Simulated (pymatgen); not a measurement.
# BaRu₄Sb₁₂: X-ray and neutron lines compared

BaRu₄Sb₁₂ (space group Im3̄, No. 204), a = 9.381 Å (computed by DFT). Both patterns were computed from this one structure by kinematic theory, for X-rays of 1.126 Å and neutrons of 1.5402 Å (nuclear scattering alone). The axis Q = 4π sin θ/λ doesn’t depend on the wavelength, so lines of the same planes stand at the same place.

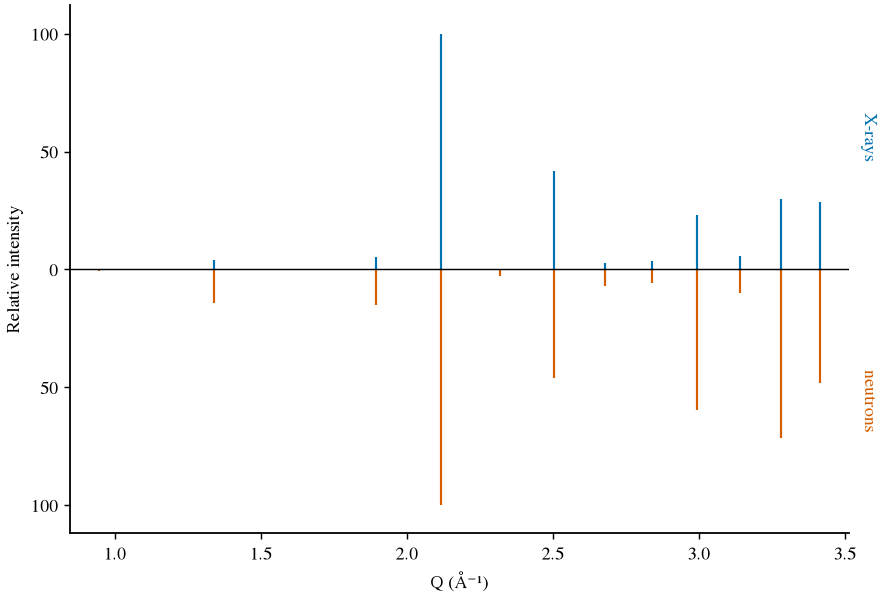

(301), at d = 2.966 Å, is the strongest line with both in the range shown. (422) goes from 30 % with X-rays to 72 % with neutrons. X-rays scatter from electrons, so Ba with 56 of them outweighs Ru with 44, and the atoms' scattering falls off towards high Q. Neutrons scatter from nuclei, without such a fall-off, and with scattering lengths that have nothing to do with the number of electrons: 5.1 fm for Ba, 5.6 fm for Sb and 7.0 fm for Ru. The X-ray pattern was computed with B factors of 0.9 to 1.1 Å², the neutron pattern with the atoms at rest. Both patterns are scaled to their strongest line in the range shown; lines under about 0.5 % are missing.

Run times and hardware (pymatgen, BaSb12Ru4), all on 1 thread of Arm Neoverse V2, shared host:

| run | wall time |
| --- | --- |
| X-ray powder pattern | 1.8 s |
| neutron powder pattern | 1.2 s |
